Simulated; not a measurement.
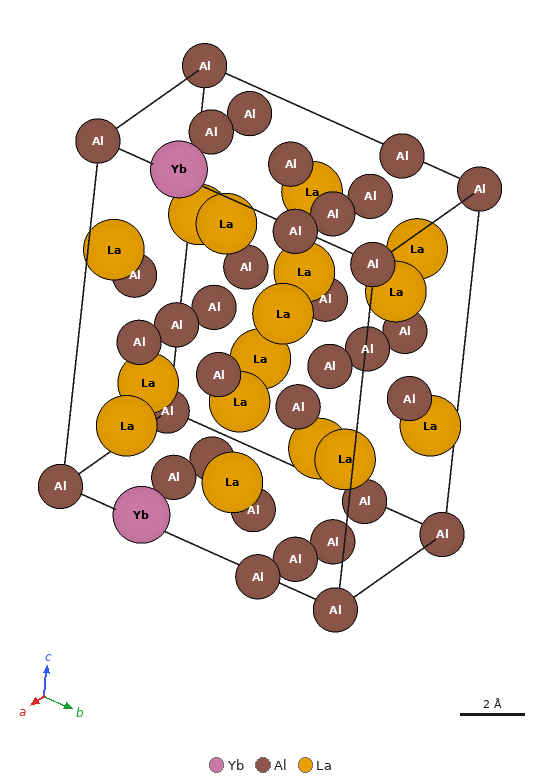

*The structure as given in the input (spheres-only view of the cell of the calculation, seen slightly off an axis). An atom can appear more than once, as a periodic image.*

**Single-point calculation of La16YbAl15 (part 1 of 2)**

- system: La16YbAl15 (defect cell, 32 atoms in the cell)
- method: DFT PBEsol, scalar-relativistic, plane waves, PAW, spin-polarised

The structure derives from a Materials Project entry. It belongs to a series of runs on one base structure; here: search for the state of the open shells. Figures and captions count atoms from 1; the log counts them from 0 in places.

### Input
```yaml
crystal:
  lattice:
    - [0.0, 7.6808967466, -5.6494295708]
    - [0.0, -7.6808967466, -5.6494295708]
    - [-9.3826891191, 0.0, 5.6494295708]
  atoms:
    - { symbol: Yb, position: [0.9653596741, 0.2733880002, 0.0053924729], spin: 1.0 }
    - { symbol: Al, position: [0.4717453971, 0.7782546029, 0.0] }
    - { symbol: Al, position: [0.9717453971, 0.7782546029, 0.5] }
    - { symbol: Al, position: [0.4717453971, 0.2782546029, 0.5] }
    - { symbol: Al, position: [0.0282546029, 0.7217453971, 0.0] }
    - { symbol: Al, position: [0.5282546029, 0.2217453971, 0.0] }
    - { symbol: Al, position: [0.0282546029, 0.2217453971, 0.5] }
    - { symbol: Al, position: [0.5282546029, 0.7217453971, 0.5] }
    - { symbol: Al, position: [0.25, 0.75, 0.5] }
    - { symbol: Al, position: [0.75, 0.25, 0.5] }
    - { symbol: Al, position: [0.2572420773, 0.2553459102, 1.0058715957] }
    - { symbol: Al, position: [0.75, 0.75, 1.0] }
    - { symbol: Al, position: [0.0, 0.5, 0.5] }
    - { symbol: Al, position: [0.5, 0.0, 0.5] }
    - { symbol: Al, position: [0.9978967084, 0.992723797, 0.9943657187] }
    - { symbol: Al, position: [0.5, 0.5, 1.0] }
    - { symbol: La, position: [0.8824288167, 0.5482083902, 0.1792888592] }
    - { symbol: La, position: [0.3812847193, 0.0474737212, 0.1787584405] }
    - { symbol: La, position: [0.88263612, 0.0496151536, 0.6749411149] }
    - { symbol: La, position: [0.3812847193, 0.5474737212, 0.6787584405] }
    - { symbol: La, position: [0.1225422197, 0.4552983893, 0.8220739328] }
    - { symbol: La, position: [0.6260465263, 0.9558328104, 0.8217442396] }
    - { symbol: La, position: [0.1187152807, 0.9525262788, 0.3212415595] }
    - { symbol: La, position: [0.6187152807, 0.4525262788, 0.3212415595] }
    - { symbol: La, position: [0.7019210821, 0.3684887993, 0.8246342945] }
    - { symbol: La, position: [0.2025262788, 0.8687152807, 0.8212415595] }
    - { symbol: La, position: [0.7025262788, 0.8687152807, 0.3212415595] }
    - { symbol: La, position: [0.2050109002, 0.3673904245, 0.3240750333] }
    - { symbol: La, position: [0.297327219, 0.6356888157, 0.1809472064] }
    - { symbol: La, position: [0.7967331317, 0.1310637076, 0.1755479495] }
    - { symbol: La, position: [0.2974737212, 0.1312847193, 0.6787584405] }
    - { symbol: La, position: [0.7974737212, 0.6312847193, 0.6787584405] }
basis:
  ecutwfc: 420
  xc_grid: 2
kpoints:
  mp_grid: { grid: [1, 1, 1], shift: [0.0, 0.0, 0.0] }
hamiltonian:
  xc: pbesol
scf:
  occupations: { method: gaussian, width: 0.05 }
output:
  forces: true
  stress: false
  eigenvalues: true
  populations: true
  hubbard: { sites: [{ species: Yb, l: f }] }
magnetization:
  spin_polarized: true
```

Run on 8 threads of Intel Xeon (Granite Rapids), 32 GiB of memory available, shared host.

Launched with:
```bash
dft run input.yaml --threads 8 --pin off --max-ram 14336MiB --backend cpu --events-out ev --progress --plain --runs-dir out
```

### The program's output
```
Warning: where an SCF of this run starts from atoms to list the orders of its open shells, Yb (site 0, from 0) starts with 0.44 μB on its 4f shell and 0.44 μB on its 5d shell, in the place of the 1.00 μB that the deck gives it: its open shells can hold no more by Hund's first rule. To start from spheres of the given moment, type scf.initial_density.shell_occupations: []
Yb: projections on atomic orbitals take those of the free atom [Kr 4d10] 4f14 5s2 5p6 5d0 6s2, of charge +0.00 (hamiltonian.pseudopotentials.projection_atoms); the dataset's partial waves leave at most 1.5e-4 of an orbital's norm unspanned inside its sphere
La: projections on atomic orbitals take those of the free atom [Kr 4d10] 4f0 5s2 5p6 5d1 6s2, of charge +0.00 (hamiltonian.pseudopotentials.projection_atoms); the dataset's partial waves leave at most 1.9e-5 of an orbital's norm unspanned inside its sphere
Engine: dft, x86_64-unknown-linux-gnu
Pseudopotentials: kind: paw
Pseudopotential: Yb, paw, valence charge 24, recommended cutoff 420 eV (normal), Yb.paw
Pseudopotential: Al, paw, valence charge 3, recommended cutoff 420 eV (normal), Al.paw
Pseudopotential: La, paw, valence charge 11, recommended cutoff 420 eV (normal), La.paw
Functional definition: PBEsol
  exchange = pbesol_x
  correlation = pbesol_c
Crystal: 32 atoms, lattice volume = 814.280 Å³
Basis set: ecut = 420 eV, 15929 PW (Γ), exchange–correlation on 128×128×150 points (8 copies of the dense FFT grid, shifted against one another)
Bands: 155, of which v1, the nominal top of the filled ones, is band 123 counted from 1 (122 counted from 0)
Symmetry: 1 space group operations
Space group: P1 (ITA 1), of the structure as read, at distance tolerance 9.3e-5 Å
Magnetic group: BNS 1.1 (UNI 1), of the structure as read, at distance tolerance 9.3e-5 Å
k-points: 1
Non-local potential: Yb, projectors of the file, l = 0: 3, l = 1: 2, l = 2: 2, l = 3: 3
Non-local potential: Al, projectors of the file, l = 0: 2, l = 1: 2, l = 2: 1
Non-local potential: La, projectors of the file, l = 0: 3, l = 1: 2, l = 2: 2, l = 3: 3
PAW form: soft (Blöchl's): semilocal exchange-correlation on the pseudo side does not see the compensation charge
PAW frozen core: Yb, regenerated for the run's functional, and the local potential with it (the file was generated under x = pbe(κ = 0.804, μ = 0.2195149727645171), c = pbe(β = 0.06672455060314922))
PAW frozen core: Al, regenerated for the run's functional, and the local potential with it (the file was generated under x = pbe(κ = 0.804, μ = 0.2195149727645171), c = pbe(β = 0.06672455060314922))
PAW frozen core: La, regenerated for the run's functional, and the local potential with it (the file was generated under x = pbe(κ = 0.804, μ = 0.2195149727645171), c = pbe(β = 0.06672455060314922))
PAW one-centre angular grid: Yb, 590 points (default); XC on 64 Gauss nodes
PAW one-centre angular grid: Al, 110 points (default); XC on 64 Gauss nodes
PAW one-centre angular grid: La, 590 points (default); XC on 64 Gauss nodes
Initial density: superposition of atomic densities (chi_scale 0.1, normalization cell)
Starting moments: Σ|m| = 1 μB on 1 of 32 sites
Initial wavefunctions: pseudopotential atomic-orbital guess
Functional: x = pbesol(κ = 0.804, μ = 0.12345679012345678), c = pbesol(β = 0.046)
SCF iter   1: F=—  HF=-120139.983711 eV  |F-HF|=—  |Δ(HF+E_count)|=         —  Δρ=1.72e-2 (↑1.72e-2 ↓1.27e-2)  dr2=9.24e0  dr2_m=3.36e-1  M=0.551 μB ∫|m|=0.619 μB  β_m=0.30  ethr=3.10e-3  ⟨swp⟩=10.0  Hψ=1711  notcnv=0
Mixer restart at iter 1: flushing history
preconditioner: auto → Kerker (q_TF=auto, 2.233 Å⁻¹)  [metal: Δε(μ)=0.047 eV  Ē_g=9.786 eV  σ=0.050 eV  W_gap=0.49  n_scr=154 (ndim 8)  ℏωp=18.6 eV  f_vac=0.000  D(μ)=24.52/eV (n_scr^D=170)]
spin=Collinear: Kerker preconditioning applied to the charge; magnetization (m = ρ↑ − ρ↓) channel mixes plain (no charge-response kernel on spin).
SCF iter   2: F=—  HF=-120138.632404 eV  |F-HF|=—  |Δ(HF+E_count)|=    1.35e0  Δρ=1.09e-2 (↑1.09e-2 ↓1.06e-2)  dr2=4.90e0  dr2_m=1.99e-1  M=0.693 μB ∫|m|=0.747 μB  β_m=0.55  ethr=3.10e-3  ⟨swp⟩=3.0  Hψ=425  notcnv=0  defer=52
preconditioner: auto → Resta (q_TF=auto, 2.233 Å⁻¹)  ε∞=4.6  [insulator: Δε(μ)=0.061 eV  Ē_g=9.762 eV  σ=0.050 eV  W_gap=0.61  n_scr=154 (ndim 8)  ℏωp=18.6 eV  f_vac=0.000  D(μ)=23.98/eV (n_scr^D=166)  ε∞_Penn≈4.6]
spin=Collinear: Resta preconditioning applied to the charge; magnetization (m = ρ↑ − ρ↓) channel mixes plain (no charge-response kernel on spin).
SCF iter   3: F=—  HF=-117558.706514 eV  |F-HF|=—  |Δ(HF+E_count)|=    2.58e3  Δρ=2.19e-1 (↑2.19e-1 ↓2.19e-1)  dr2=1.91e3  dr2_m=4.09e-3  M=1.025 μB ∫|m|=1.250 μB  β_m=0.13  ethr=2.00e-3  ⟨swp⟩=6.0  Hψ=658  notcnv=0  defer=48  recentre
SCF iter   4: F=—  HF=-120137.409976 eV  |F-HF|=—  |Δ(HF+E_count)|=    2.58e3  Δρ=7.53e-3 (↑5.76e-3 ↓7.53e-3)  dr2=2.10e0  dr2_m=5.16e-2  M=0.888 μB ∫|m|=0.947 μB  β_m=0.27  ethr=2.00e-3  ⟨swp⟩=3.0  Hψ=622  notcnv=0  defer=52
SCF iter   5: F=—  HF=-120136.272373 eV  |F-HF|=—  |Δ(HF+E_count)|=    1.14e0  Δρ=6.22e-3 (↑6.22e-3 ↓2.40e-3)  dr2=8.22e-1  dr2_m=3.43e-2  M=1.126 μB ∫|m|=1.224 μB  β_m=0.33  ethr=8.58e-4  ⟨swp⟩=3.0  Hψ=576  notcnv=0  defer=52
SCF iter   6: F=—  HF=-120136.215562 eV  |F-HF|=—  |Δ(HF+E_count)|=   5.68e-2  Δρ=4.71e-3 (↑4.71e-3 ↓1.53e-3)  dr2=3.52e-1  dr2_m=2.60e-2  M=1.254 μB ∫|m|=1.371 μB  β_m=0.64  ethr=3.36e-4  ⟨swp⟩=5.0  Hψ=474  notcnv=0  defer=48
SCF iter   7: F=—  HF=-120136.326547 eV  |F-HF|=—  |Δ(HF+E_count)|=   1.11e-1  Δρ=3.11e-3 (↑2.44e-3 ↓3.11e-3)  dr2=1.08e0  dr2_m=1.87e-3  M=1.375 μB ∫|m|=1.554 μB  β_m=0.48  ethr=1.44e-4  ⟨swp⟩=3.0  Hψ=584  notcnv=0  defer=48
SCF iter   8: F=—  HF=-120136.278908 eV  |F-HF|=—  |Δ(HF+E_count)|=   4.76e-2  Δρ=2.91e-3 (↑2.32e-3 ↓2.91e-3)  dr2=3.15e-1  dr2_m=8.39e-4  M=1.417 μB ∫|m|=1.586 μB  β_m=0.49  ethr=1.44e-4  ⟨swp⟩=3.0  Hψ=426  notcnv=0  defer=48
SCF iter   9: F=—  HF=-120136.285927 eV  |F-HF|=—  |Δ(HF+E_count)|=   7.02e-3  Δρ=2.82e-3 (↑2.37e-3 ↓2.82e-3)  dr2=2.69e-1  dr2_m=5.19e-4  M=1.431 μB ∫|m|=1.602 μB  β_m=0.74  ethr=1.29e-4  ⟨swp⟩=1.0  Hψ=310  notcnv=0  defer=48
SCF iter  10: F=—  HF=-120136.310976 eV  |F-HF|=—  |Δ(HF+E_count)|=   2.50e-2  Δρ=2.99e-3 (↑2.49e-3 ↓2.99e-3)  dr2=3.14e-1  dr2_m=5.56e-4  M=1.423 μB ∫|m|=1.612 μB  β_m=0.30  ethr=1.10e-4  ⟨swp⟩=1.0  Hψ=310  notcnv=0  defer=48
SCF iter  11: F=—  HF=-120136.443796 eV  |F-HF|=—  |Δ(HF+E_count)|=   1.33e-1  Δρ=2.26e-3 (↑5.96e-4 ↓2.26e-3)  dr2=6.76e-2  dr2_m=5.90e-3  M=1.448 μB ∫|m|=1.649 μB  β_m=0.09  ethr=1.10e-4  ⟨swp⟩=3.0  Hψ=577  notcnv=0  defer=48
SCF iter  12: F=—  HF=-120136.504326 eV  |F-HF|=—  |Δ(HF+E_count)|=   6.05e-2  Δρ=1.88e-3 (↑3.63e-4 ↓1.88e-3)  dr2=3.53e-2  dr2_m=6.28e-3  M=1.427 μB ∫|m|=1.638 μB  β_m=0.13  ethr=2.76e-5  ⟨swp⟩=3.5  Hψ=580  notcnv=0  defer=44
SCF iter  13: F=—  HF=-120136.568338 eV  |F-HF|=—  |Δ(HF+E_count)|=         —  Δρ=1.75e-3 (↑4.02e-4 ↓1.75e-3)  dr2=3.59e-2  dr2_m=4.28e-3  M=1.398 μB ∫|m|=1.625 μB  β_m=0.84  ethr=1.44e-5  ⟨swp⟩=2.0  Hψ=441  notcnv=0  defer=44
Mixer restart at iter 13: flushing history
SCF iter  14: F=—  HF=-120136.704937 eV  |F-HF|=—  |Δ(HF+E_count)|=   1.37e-1  Δρ=2.07e-3 (↑2.76e-4 ↓2.07e-3)  dr2=4.20e-2  dr2_m=6.84e-3  M=1.356 μB ∫|m|=1.603 μB  β_m=0.92  ethr=1.44e-5  ⟨swp⟩=2.0  Hψ=600  notcnv=0  defer=44
SCF iter  15: F=—  HF=-120136.839420 eV  |F-HF|=—  |Δ(HF+E_count)|=   1.34e-1  Δρ=1.04e-3 (↑1.04e-3 ↓3.94e-4)  dr2=1.83e-2  dr2_m=2.57e-3  M=1.313 μB ∫|m|=1.595 μB  β_m=0.40  ethr=1.44e-5  ⟨swp⟩=3.5  Hψ=698  notcnv=0  defer=46
SCF iter  16: F=—  HF=-120136.841216 eV  |F-HF|=—  |Δ(HF+E_count)|=   1.80e-3  Δρ=4.90e-4 (↑3.36e-4 ↓4.90e-4)  dr2=6.61e-3  dr2_m=1.03e-4  M=1.304 μB ∫|m|=1.609 μB  β_m=0.63  ethr=7.47e-6  ⟨swp⟩=2.0  Hψ=593  notcnv=0  defer=46
SCF iter  17: F=—  HF=-120136.864755 eV  |F-HF|=—  |Δ(HF+E_count)|=   2.35e-2  Δρ=3.34e-4 (↑3.34e-4 ↓1.84e-4)  dr2=1.45e-3  dr2_m=4.09e-4  M=1.291 μB ∫|m|=1.617 μB  β_m=0.81  ethr=2.70e-6  ⟨swp⟩=3.0  Hψ=608  notcnv=0  defer=46
SCF iter  18: F=—  HF=-120136.865320 eV  |F-HF|=—  |Δ(HF+E_count)|=   5.65e-4  Δρ=2.43e-4 (↑2.43e-4 ↓6.59e-5)  dr2=1.29e-3  dr2_m=1.26e-4  M=1.285 μB ∫|m|=1.614 μB  β_m=0.91  ethr=5.91e-7  ⟨swp⟩=2.0  Hψ=603  notcnv=0  defer=46
SCF iter  19: F=—  HF=-120136.866052 eV  |F-HF|=—  |Δ(HF+E_count)|=   7.31e-4  Δρ=2.00e-4 (↑1.11e-4 ↓2.00e-4)  dr2=3.90e-3  dr2_m=3.07e-5  M=1.278 μB ∫|m|=1.608 μB  β_m=0.64  ethr=5.25e-7  ⟨swp⟩=2.0  Hψ=474  notcnv=0  defer=46
SCF iter  20: F=—  HF=-120136.866571 eV  |F-HF|=—  |Δ(HF+E_count)|=   5.20e-4  Δρ=1.01e-4 (↑2.85e-5 ↓1.01e-4)  dr2=1.59e-4  dr2_m=2.35e-5  M=1.276 μB ∫|m|=1.608 μB  β_m=0.57  ethr=5.25e-7  ⟨swp⟩=3.0  Hψ=565  notcnv=0  defer=46
SCF iter  21: F=—  HF=-120136.866892 eV  |F-HF|=—  |Δ(HF+E_count)|=   3.20e-4  Δρ=1.67e-5 (↑1.67e-5 ↓1.25e-5)  dr2=8.31e-6  dr2_m=1.22e-6  M=1.275 μB ∫|m|=1.608 μB  β_m=0.60  ethr=6.50e-8  ⟨swp⟩=3.0  Hψ=594  notcnv=0  defer=46
SCF iter  22: F=—  HF=-120136.866882 eV  |F-HF|=—  |Δ(HF+E_count)|=   1.01e-5  Δρ=1.38e-5 (↑1.38e-5 ↓7.03e-6)  dr2=2.14e-6  dr2_m=6.77e-7  M=1.272 μB ∫|m|=1.606 μB  β_m=0.71  ethr=3.39e-9  ⟨swp⟩=3.0  Hψ=766  notcnv=0  defer=46
SCF iter  23: F=—  HF=-120136.866878 eV  |F-HF|=—  |Δ(HF+E_count)|=   3.73e-6  Δρ=9.22e-6 (↑6.57e-6 ↓9.22e-6)  dr2=3.19e-6  dr2_m=1.60e-7  M=1.270 μB ∫|m|=1.604 μB  β_m=0.66  ethr=8.75e-10  ⟨swp⟩=3.5  Hψ=690  notcnv=0  defer=46
SCF iter  24: F=—  HF=-120136.866884 eV  |F-HF|=—  |Δ(HF+E_count)|=   5.99e-6  Δρ=5.24e-6 (↑5.24e-6 ↓4.29e-6)  dr2=7.66e-7  dr2_m=1.05e-7  M=1.270 μB ∫|m|=1.603 μB  β_m=0.59  ethr=8.75e-10  ⟨swp⟩=3.0  Hψ=601  notcnv=0  defer=46
SCF iter  25: F=—  HF=-120136.866884 eV  |F-HF|=—  |Δ(HF+E_count)|=   2.41e-7  Δρ=4.44e-6 (↑3.84e-6 ↓4.44e-6)  dr2=2.95e-7  dr2_m=8.05e-8  M=1.269 μB ∫|m|=1.602 μB  β_m=0.70  ethr=3.13e-10  ⟨swp⟩=3.0  Hψ=691  notcnv=0  defer=46
SCF iter  26: F=—  HF=-120136.866885 eV  |F-HF|=—  |Δ(HF+E_count)|=   9.44e-7  Δρ=3.26e-6 (↑3.26e-6 ↓2.48e-6)  dr2=3.07e-7  dr2_m=4.91e-8  M=1.269 μB ∫|m|=1.600 μB  β_m=0.69  ethr=1.20e-10  ⟨swp⟩=3.0  Hψ=784  notcnv=0  defer=46
SCF iter  27: F=—  HF=-120136.866885 eV  |F-HF|=—  |Δ(HF+E_count)|=   1.92e-7  Δρ=3.08e-6 (↑3.02e-6 ↓3.08e-6)  dr2=5.76e-7  dr2_m=2.54e-8  M=1.268 μB ∫|m|=1.599 μB  β_m=0.54  ethr=1.20e-10  ⟨swp⟩=3.0  Hψ=595  notcnv=0  defer=46
SCF iter  28: F=—  HF=-120136.866885 eV  |F-HF|=—  |Δ(HF+E_count)|=   1.48e-7  Δρ=1.67e-6 (↑1.67e-6 ↓1.50e-6)  dr2=6.80e-8  dr2_m=1.49e-8  M=1.267 μB ∫|m|=1.598 μB  β_m=0.71  ethr=1.20e-10  ⟨swp⟩=2.0  Hψ=540  notcnv=0  defer=46
SCF iter  29: F=—  HF=-120136.866885 eV  |F-HF|=—  |Δ(HF+E_count)|=   1.14e-7  Δρ=1.84e-6 (↑1.59e-6 ↓1.84e-6)  dr2=3.12e-7  dr2_m=9.12e-9  M=1.267 μB ∫|m|=1.597 μB  β_m=0.60  ethr=2.77e-11  ⟨swp⟩=2.0  Hψ=558  notcnv=0  defer=46  recentre
SCF iter  30: F=—  HF=-120136.866885 eV  |F-HF|=—  |Δ(HF+E_count)|=   1.04e-7  Δρ=1.42e-6 (↑1.42e-6 ↓1.38e-6)  dr2=4.78e-8  dr2_m=6.09e-9  M=1.267 μB ∫|m|=1.596 μB  β_m=0.65  ethr=2.77e-11  ⟨swp⟩=2.0  Hψ=540  notcnv=0  defer=46
SCF iter  31: F=—  HF=-120136.866885 eV  |F-HF|=—  |Δ(HF+E_count)|=   1.47e-7  Δρ=6.04e-7 (↑5.99e-7 ↓6.04e-7)  dr2=6.49e-9  dr2_m=1.93e-9  M=1.267 μB ∫|m|=1.595 μB  β_m=0.79  ethr=1.95e-11  ⟨swp⟩=4.0  Hψ=708  notcnv=0  defer=46
SCF iter  32: F=—  HF=-120136.866885 eV  |F-HF|=—  |Δ(HF+E_count)|=   2.52e-8  Δρ=5.15e-7 (↑5.15e-7 ↓5.04e-7)  dr2=8.15e-9  dr2_m=1.06e-9  M=1.267 μB ∫|m|=1.595 μB  β_m=0.90  ethr=2.65e-12  ⟨swp⟩=3.0  Hψ=673  notcnv=0  defer=46
iter 33 did not close the SCF: its close was put off for a magnetic moment that had not settled (scf_convergence_deferred on its scf_iter line)
SCF iter  33: F=-120136.866885 eV  HF=-120136.866885 eV  |F-HF|=5.42e-8  |Δ(HF+E_count)|=   1.90e-8  Δρ=1.17e-6 (↑1.17e-6 ↓1.07e-6)  dr2=4.75e-8  dr2_m=7.86e-10  M=1.267 μB ∫|m|=1.595 μB  β_m=0.95  ethr=2.65e-12  ⟨swp⟩=22.0  Hψ=2809  notcnv=0
SCF iter  34: F=-120136.866885 eV  HF=-120136.866885 eV  |F-HF|=7.30e-8  |Δ(HF+E_count)|=   8.37e-9  Δρ=1.28e-6 (↑1.28e-6 ↓1.20e-6)  dr2=5.28e-8  dr2_m=2.29e-10  M=1.267 μB ∫|m|=1.595 μB  ethr=2.65e-12  ⟨swp⟩=3.0  Hψ=1101  notcnv=0
SCF 1 converged in 34 iterations: F = -120136.866885 eV  dr2 = 5.28e-8
  greatest PAW one-centre occupation: 0.997 electrons in one spin orbital (limit 2), on the Yb atom at site 0 (counted from 0), in its partial waves of l = 0
```

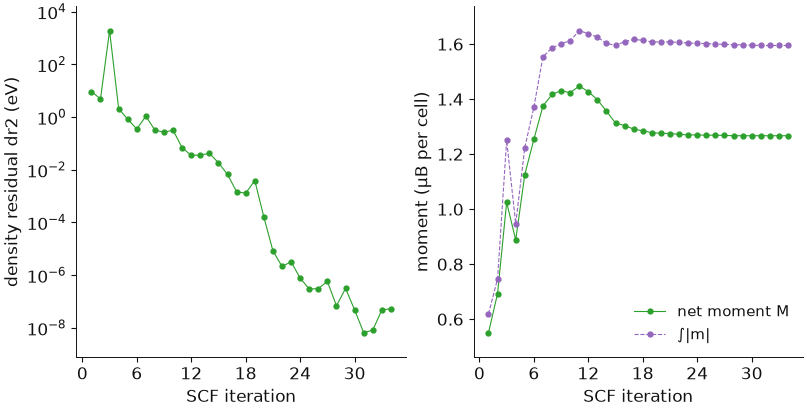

*Convergence of the self-consistent field: density residual dr2 and magnetic moment against the SCF iteration.*

The residual falls unevenly and jumps up by a factor of two or more 5 times on the way down. The net moment goes from 0.6 to 1.3 μB per cell.

```
SCF converged after 34 iterations
Magnetization: 1.2672 μB (123.1336 up, 121.8664 down)
Absolute magnetization: 1.6172 μB (∫|ρ↑−ρ↓|, with the PAW one-centre terms)
Spin contamination: 0.0721 ħ² per cell (⟨S²⟩ above its minimum at these occupations)
```

Run time: the PBEsol single point behind this (32 atoms in its input) needed 7.2 s of wall time on 8 threads of Intel Xeon 6975P-C (Granite Rapids). The machine was shared, and the program was a development build.
